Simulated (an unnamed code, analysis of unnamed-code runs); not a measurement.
# Does Cl_Te go to the (111) surface of K2Te?, part 2 of 3

Question: does neutral Cl_Te prefer the (111) surface of K2Te or the inside, and by how much? The same defect is put at one site in each of several layers from the top towards the middle of one slab. Model: a cell of 36 host atoms with 1 Te taken out and 1 Cl put in.

unnamed code; plane-wave PAW DFT, PBE and LDA; a slab with vacuum, neutral defects.

So far. Step 2 (The clean slab): On a dense mesh the slab's energy differs by under 1 meV an atom, so the sampling is kept; the layers are compared at one sampling, where most of this error should cancel, which was not tested. Step 3 (Does the supercell reconstruct?): Atoms end at most 0.01 Å from the small cell's positions, so the small cell's structure is at least a local minimum.

## (4) The defect, layer by layer

Level of this step: plane-wave PAW DFT, PBE, periodic cell with vacuum; relaxation of a neutral defect in a slab (unnamed code).

Each layer's defect is relaxed from random displacements. Layer 1 is shown in full.

Input file layer1_M1.relax/input.yaml:

```yaml
crystal:
  lattice:
    - [11.571628, 0.0, 0.0]
    - [5.785814, 10.021324, 0.0]
    - [0.0, 0.0, 25.0]
  atoms:
    - { symbol: K, position: [0.16602074, 0.16808026, 0.357613] }
    - { symbol: K, position: [-0.00030504, 0.0008824, 0.54847955] }
    - { symbol: K, position: [0.33337715, 0.3342548, 0.73623499] }
    - { symbol: K, position: [0.33283286, 0.3341794, 0.45150512] }
    - { symbol: K, position: [0.16645255, 0.16777051, 0.64251107] }
    - { symbol: K, position: [-0.000191, 0.00082375, 0.26416852] }
    - { symbol: Te, position: [-0.00064473, 0.00123528, 0.69206432] }
    - { symbol: Te, position: [0.33298301, 0.3343158, 0.30777201] }
    - { symbol: Te, position: [0.16609626, 0.16782151, 0.50004791] }
    - { symbol: K, position: [0.16624708, 0.66725979, 0.35772679] }
    - { symbol: K, position: [-0.00073663, 0.50114017, 0.54859206] }
    - { symbol: K, position: [0.3324931, 0.83470147, 0.73586947] }
    - { symbol: K, position: [0.33271005, 0.83431836, 0.45162595] }
    - { symbol: K, position: [0.16595641, 0.66753244, 0.64251026] }
    - { symbol: K, position: [-0.00048868, 0.50086453, 0.26378915] }
    - { symbol: Te, position: [-0.00022564, 0.50097788, 0.6923971] }
    - { symbol: Te, position: [0.33285133, 0.83433985, 0.30806666] }
    - { symbol: Te, position: [0.16613327, 0.66748022, 0.50011699] }
    - { symbol: K, position: [0.66644145, 0.16758008, 0.35758977] }
    - { symbol: K, position: [0.49941792, 0.00100842, 0.54854294] }
    - { symbol: K, position: [0.83293008, 0.33455032, 0.73603866] }
    - { symbol: K, position: [0.83262965, 0.33442644, 0.45163847] }
    - { symbol: K, position: [0.66609383, 0.16796052, 0.64233817] }
    - { symbol: K, position: [0.49984408, 0.00067234, 0.26428455] }
    - { symbol: Te, position: [0.49974435, 0.00095093, 0.69219106] }
    - { symbol: Te, position: [0.83282712, 0.33433876, 0.30780037] }
    - { symbol: Te, position: [0.66604765, 0.16778214, 0.49999599] }
    - { symbol: K, position: [0.66636167, 0.66733205, 0.35766406] }
    - { symbol: K, position: [0.4991849, 0.50113322, 0.54856608] }
    - { symbol: K, position: [0.83275824, 0.83479174, 0.73619238] }
    - { symbol: K, position: [0.83278437, 0.83445968, 0.45161425] }
    - { symbol: K, position: [0.66651382, 0.66739695, 0.64256012] }
    - { symbol: K, position: [0.49928082, 0.50131882, 0.26391361] }
    - { symbol: Cl, position: [0.49939484, 0.50115167, 0.69223493] }
    - { symbol: Te, position: [0.83310777, 0.83400657, 0.30801368] }
    - { symbol: Te, position: [0.66598563, 0.66772563, 0.50014181] }
basis:
  ecutwfc: 420
  xc_grid: 2
hamiltonian:
  xc: pbe
kpoints:
  mp_grid: { grid: [2, 2, 1] }
magnetization:
  spin_polarized: true
  initial_magnetization: 1
  spin_locking: { lock_magnetization: hard }
scf:
  occupations: { method: fermi_dirac, width: 0.01 }
  max_iter: 80
output:
  forces: true
relax:
  f_tol: 0.03
  max_steps: 90
  random_displacement: { amplitude: 0.05, seed: 4525 }
```

Launch:

```console
$ dft run input.yaml --threads 4 --pin off --max-ram 18841MiB --backend cpu --events-out ev --progress --plain --runs-dir out
```

Numbers of over 12 decimals in the logs are rounded to 6 here.

Log:

```text
[...]
Crystal: 36 atoms, lattice volume = 2899.076 Å³
Basis set: ecut = 420 eV, 56585 PW (Γ), exchange–correlation on 160×160×360 points (8 copies of the dense FFT grid, shifted against one another)
Bands: 240, of which v1, the nominal top of the filled ones, is band 200 counted from 1 (199 counted from 0)
Symmetry: 1 space group operations
k-points: 4
[...]
Starting moments: Σ|m| = 1 μB on 36 of 36 sites
[...]
SCF iter   1: F=—  HF=-114811.984137 eV  |F-HF|=—  |Δ(HF+E_count)|=         —  Δρ=7.76e-3 (↑7.70e-3 ↓7.76e-3)  dr2=3.34e1  dr2_m=1.29e-2  M=1.000 μB ∫|m|=1.002 μB  β_m=0.30  ethr=3.10e-3  ⟨swp⟩=7.8  Hψ=8734  notcnv=0  defer=164
[...]
spin=Collinear: Resta preconditioning applied to the charge; magnetization (m = ρ↑ − ρ↓) channel mixes plain (no charge-response kernel on spin).
SCF iter   2: F=—  HF=-114804.144524 eV  |F-HF|=—  |Δ(HF+E_count)|=    7.84e0  Δρ=4.65e-3 (↑4.62e-3 ↓4.65e-3)  dr2=1.18e1  dr2_m=7.12e-3  M=1.000 μB ∫|m|=1.003 μB  β_m=0.51  ethr=3.10e-3  ⟨swp⟩=3.0  Hψ=2606  notcnv=0  defer=267
[...]
SCF iter  11: F=-114801.045490 eV  HF=-114801.045488 eV  |F-HF|=2.02e-6  |Δ(HF+E_count)|=   8.33e-6  Δρ=3.00e-6 (↑3.00e-6 ↓2.32e-6)  dr2=2.82e-6  dr2_m=1.97e-8  M=1.000 μB ∫|m|=1.012 μB  ethr=5.64e-9  ⟨swp⟩=4.5  Hψ=4134  notcnv=0
SCF 1 converged in 11 iterations: F = -114801.045490 eV  dr2 = 2.82e-6
[...]
relax step   1: F+E_penalty+E_count = -114801.04549019 eV  Δ(F+E_penalty+E_count) = +0.000e0 eV  max|allowed force component| = 2.958e-1 eV/Å  Δτ_max = 0.0000 Å  (11 SCF iters, dr2 threshold 2.25e-5 eV, accepted)
[... from here on, the SCF cycles and remarks between the steps are left out, and one step in 2 is shown ...]
relax step   2: F+E_penalty+E_count = -114801.16366908 eV  Δ(F+E_penalty+E_count) = -1.182e-1 eV  max|allowed force component| = 2.685e-1 eV/Å  Δτ_max = 0.1406 Å  (8 SCF iters, dr2 threshold 5.47e-6 eV, accepted)
relax step   4: F+E_penalty+E_count = -114801.26909378 eV  Δ(F+E_penalty+E_count) = -3.814e-2 eV  max|allowed force component| = 9.969e-2 eV/Å  Δτ_max = 0.1950 Å  (7 SCF iters, dr2 threshold 3.17e-5 eV, accepted)
relax step   6: F+E_penalty+E_count = -114801.28891626 eV  Δ(F+E_penalty+E_count) = -9.126e-3 eV  max|allowed force component| = 2.398e-2 eV/Å  Δτ_max = 0.0905 Å  (6 SCF iters, dr2 threshold 1.64e-6 eV, accepted)
relax step   8: F+E_penalty+E_count = -114801.29175799 eV  Δ(F+E_penalty+E_count) = -2.841e-3 eV  max|allowed force component| = 9.949e-3 eV/Å  Δτ_max = 0.0513 Å  (7 SCF iters, accepted)
relax step  10: F+E_penalty+E_count = -114801.29206814 eV  Δ(F+E_penalty+E_count) = -1.769e-5 eV  max|allowed force component| = 1.137e-3 eV/Å  Δτ_max = 0.0026 Å  (4 SCF iters, accepted)
relax step  12: F+E_penalty+E_count = -114801.29210476 eV  Δ(F+E_penalty+E_count) = -2.728e-5 eV  max|allowed force component| = 2.068e-3 eV/Å  Δτ_max = 0.0086 Å  (5 SCF iters, accepted)
relax step  13: F+E_penalty+E_count = -114801.29362751 eV  Δ(F+E_penalty+E_count) = -1.523e-3 eV  max|allowed force component| = 2.909e-2 eV/Å  Δτ_max = 0.1980 Å  (9 SCF iters, accepted)
SCF converged after 9 iterations
Stability checked in part: among states of this total moment the steps that led to this state did not find it unstable. No probe was made; neither looks for a lower state of another moment (fixed_total_moment; see scf.lower_state_search)
Magnetization: 1.0000 μB (200.0000 up, 199.0000 down)
Absolute magnetization: 1.0083 μB (∫|ρ↑−ρ↓|, with the PAW one-centre terms)
[...]
Per-site moments (μB) at R_I (Å): [(0.000252592, 1.469011), (0.00101563, 1.461005), (0.017438, 1.466130), [... 33 left out ...]
Free energy (F): -114801.293628 eV
[...]
Internal energy: -114801.293568 eV  (E = F + TS)
E sigma→0 (E₀):  -114801.293598 eV
Entropy (-TS):   -0.000060 eV (-0.002 meV/atom)
Fermi energy:    1.788062 (↑ 1.975207, ↓ 0.737035) eV
[...]
--- Forces (eV/Å), atoms counted from 1 ---
  atom   1  K     -0.00098069     0.00115261     0.01307123
  atom   2  K      0.00731995     0.00241097     0.00665097
  atom   3  K      0.00492872     0.00391450    -0.01125020
  atom   4  K     -0.01627003    -0.00775865     0.00168786
  atom   5  K      0.00147338    -0.00178982    -0.00709268
  atom   6  K     -0.00021703    -0.00050103    -0.00606499
  atom   7  Te    -0.02101526     0.00235097     0.01114874
  atom   8  Te    -0.00583882     0.00026282     0.01514387
  atom   9  Te     0.00751364    -0.00020331    -0.02234527
  atom  10  K     -0.01139584     0.00591477    -0.01052865
  atom  11  K     -0.00324353    -0.00451840     0.00518683
  atom  12  K      0.00420810    -0.00367034     0.00955277
  atom  13  K      0.00207606     0.01556592     0.00376212
  atom  14  K      0.01712401    -0.01463885    -0.00973738
[...]
atom  32  K     -0.00158498     0.00243973    -0.00889524
  atom  33  K     -0.00151279     0.00113484     0.00010175
  atom  34  Cl    -0.02909141    -0.01277178     0.02120334
  atom  35  Te     0.00674861    -0.00028067    -0.00023522
  atom  36  Te    -0.01895381    -0.00721411    -0.00090608
  max |Σ_I F_I| component: 9.23e-6 eV/Å
--- Relaxed structure (13 steps of the walk, 13 accepted, 0 SCFs on fresh bases) ---
  F+E_penalty+E_count = -114801.29362751 eV   max|allowed force component| = 2.909e-2 eV/Å
  atoms:
    - { symbol: K, position: [0.165775, 0.167062, 0.356106] }
    - { symbol: K, position: [-0.000418, 0.001403, 0.547975] }
    - { symbol: K, position: [0.334427, 0.337182, 0.740684] }
    - { symbol: K, position: [0.331494, 0.333087, 0.450558] }
    - { symbol: K, position: [0.165399, 0.169896, 0.641861] }
    - { symbol: K, position: [-0.001319, -0.000352, 0.263639] }
    - { symbol: Te, position: [0.000399, 0.003997, 0.692418] }
    - { symbol: Te, position: [0.332794, 0.333866, 0.307263] }
    - { symbol: Te, position: [0.165439, 0.167951, 0.499642] }
    - { symbol: K, position: [0.166955, 0.666365, 0.357493] }
    - { symbol: K, position: [-0.001785, 0.502017, 0.548773] }
    - { symbol: K, position: [0.321457, 0.860383, 0.750965] }
    - { symbol: K, position: [0.331537, 0.835522, 0.450908] }
    - { symbol: K, position: [0.169048, 0.669990, 0.643092] }
    - { symbol: K, position: [-0.001328, 0.500983, 0.263189] }
    - { symbol: Te, position: [0.000659, 0.501060, 0.691817] }
    - { symbol: Te, position: [0.333137, 0.832796, 0.307680] }
    - { symbol: Te, position: [0.164045, 0.668574, 0.500323] }
    - { symbol: K, position: [0.665165, 0.168104, 0.357187] }
    - { symbol: K, position: [0.499478, 0.000477, 0.548608] }
[...]
- { symbol: Te, position: [0.497350, 0.004080, 0.691892] }
    - { symbol: Te, position: [0.831588, 0.334265, 0.307397] }
    - { symbol: Te, position: [0.667094, 0.165217, 0.499718] }
[...]
- { symbol: K, position: [0.497756, 0.498631, 0.541049] }
    - { symbol: K, position: [0.831606, 0.835334, 0.739287] }
    - { symbol: K, position: [0.831875, 0.833366, 0.451433] }
    - { symbol: K, position: [0.659385, 0.663611, 0.645011] }
    - { symbol: K, position: [0.499209, 0.500365, 0.261915] }
    - { symbol: Cl, position: [0.496494, 0.488679, 0.664645] }
    - { symbol: Te, position: [0.832114, 0.833239, 0.308677] }
    - { symbol: Te, position: [0.665108, 0.666923, 0.501407] }
```

Elapsed: 18 min, on 4 threads of Arm Neoverse V2, shared host; peak memory 12 GiB.

Relaxation path:

| step | energy less that of the first step (eV) | largest force component (eV/Å) |
| --- | --- | --- |
| 1 | 0.0000 | 0.2958 |
| 2 | -0.1182 | 0.2685 |
| 3 | -0.1855 | 0.2186 |
| 4 | -0.2236 | 0.0997 |
| 5 | -0.2343 | 0.0888 |
| 6 | -0.2434 | 0.0240 |
| 7 | -0.2434 | 0.0240 |
| 8 | -0.2463 | 0.0099 |
| 9 | -0.2466 | 0.0042 |
| 10 | -0.2466 | 0.0011 |
| 11 | -0.2466 | 0.0012 |
| 12 | -0.2466 | 0.0021 |
| 13 | -0.2481 | 0.0291 |

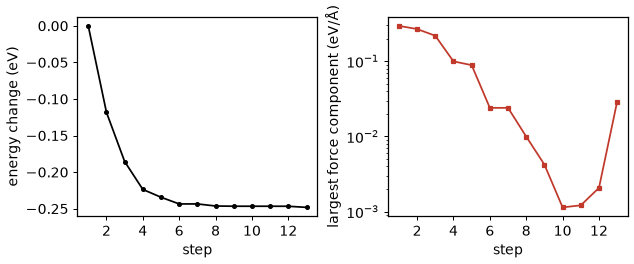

Energy and largest force along the relaxation.

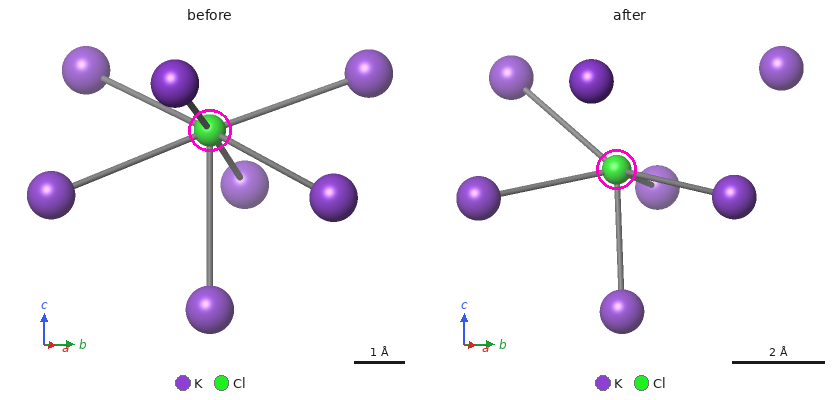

Before and after: the atoms that start within 5 Å of the centre. Cl34, which moves most, is ringed if it is among them. Bonds to atoms that aren't drawn are left out.

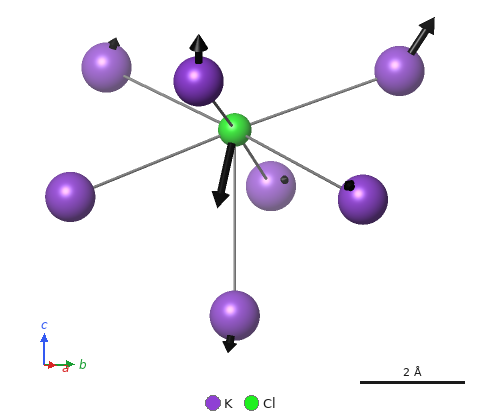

Displacements in the relaxation from the typed sites near the centre, exaggerated, the mean shift taken out; the longest in the cell stands for 0.70 Å.

The atoms that moved most (Å, from the sites as typed, ahead of the random displacement, the mean shift of all atoms taken out):

| atom | dx | dy | dz | length |
| --- | --- | --- | --- | --- |
| Cl34 | -0.100 | -0.127 | -0.684 | 0.703 |
| K12 | 0.026 | 0.255 | 0.383 | 0.461 |
| K21 | 0.119 | -0.037 | 0.307 | 0.331 |
| K29 | -0.026 | -0.027 | -0.182 | 0.186 |
| K32 | -0.099 | -0.040 | 0.067 | 0.126 |
| K3 | 0.034 | 0.027 | 0.117 | 0.125 |
| K30 | -0.005 | 0.003 | 0.083 | 0.083 |
| K14 | 0.055 | 0.023 | 0.020 | 0.063 |

Final coordinates:

```xyz
36
Lattice="11.5716 0.0000 0.0000 5.7858 10.0213 0.0000 0.0000 0.0000 25.0000" Properties=species:S:1:pos:R:3
K     2.8849    1.6742    8.9026
K     0.0033    0.0141   13.6994
K     5.8207    3.3790   18.5171
K     5.7631    3.3380   11.2640
K     2.8969    1.7026   16.0465
K    -0.0173   -0.0035    6.5910
Te    0.0277    0.0401   17.3105
Te    5.7827    3.3458    7.6816
Te    2.8861    1.6831   12.4911
K     5.7874    6.6779    8.9373
K     2.8839    5.0309   13.7193
K     8.6978    8.6222   18.7741
K     8.6706    8.3730   11.2727
K     5.8326    6.7142   16.0773
K     2.8832    5.0205    6.5797
Te    2.9067    5.0213   17.2954
Te    8.6733    8.3457    7.6920
Te    5.7665    6.7000   12.5081
K     8.6697    1.6846    8.9297
K     5.7825    0.0048   13.7152
K    11.6875    3.3175   18.7022
K    11.5749    3.3392   11.2675
K     8.7092    1.6984   16.0449
K     5.7830   -0.0043    6.5839
Te    5.7788    0.0409   17.2973
Te   11.5568    3.3498    7.6849
Te    8.6753    1.6557   12.4929
K    11.5483    6.6760    8.9472
K     8.6448    4.9969   13.5262
K    14.4561    8.3712   18.4822
K    14.4478    8.3514   11.2858
K    11.4697    6.6503   16.1253
K     8.6717    5.0143    6.5479
Cl    8.5727    4.8972   16.6161
Te   14.4499    8.3502    7.7169
Te   11.5551    6.6835   12.5352
```

Neighbours of Cl34 at the end:

| atom | distance (Å) |
| --- | --- |
| K29 | 3.092 |
| K23 | 3.252 |
| K14 | 3.332 |
| K32 | 3.422 |
| K3 | 3.673 |
| K21 | 4.068 |
| K12 | 4.307 |
| Te27 | 5.246 |
| Te18 | 5.292 |

All relaxations:

| layer | depth (Å) | moment (μB) | outcome | structures computed | largest displacement from the input (Å) | time |
| --- | --- | --- | --- | --- | --- | --- |
| 1 | 1.10 | 1 | converged | 13 | 0.70 | 18 min |
| 2 | 5.91 | 1 | converged | 7 | 0.31 | 10 min |

The relaxation ends 6.9 meV an atom lower than the displaced start, with a largest force component of 0.029 eV/Å.

[end of part 2 of 3]

[Logs are printed without paths, hosts, clocks, repeated set-up lines and the standing remarks that a program may print on its own settings, such as how far it seeks lower states.]

[Hosts, paths, dates, database ids (printed as entryN), source tags and the programs' standing remarks are cut or masked in the printed files.]

[Maps of the electrostatic potential energy from the unnamed code leave out the sawtooth potential of an applied field or a dipole correction, so their vacuum need not be flat.]
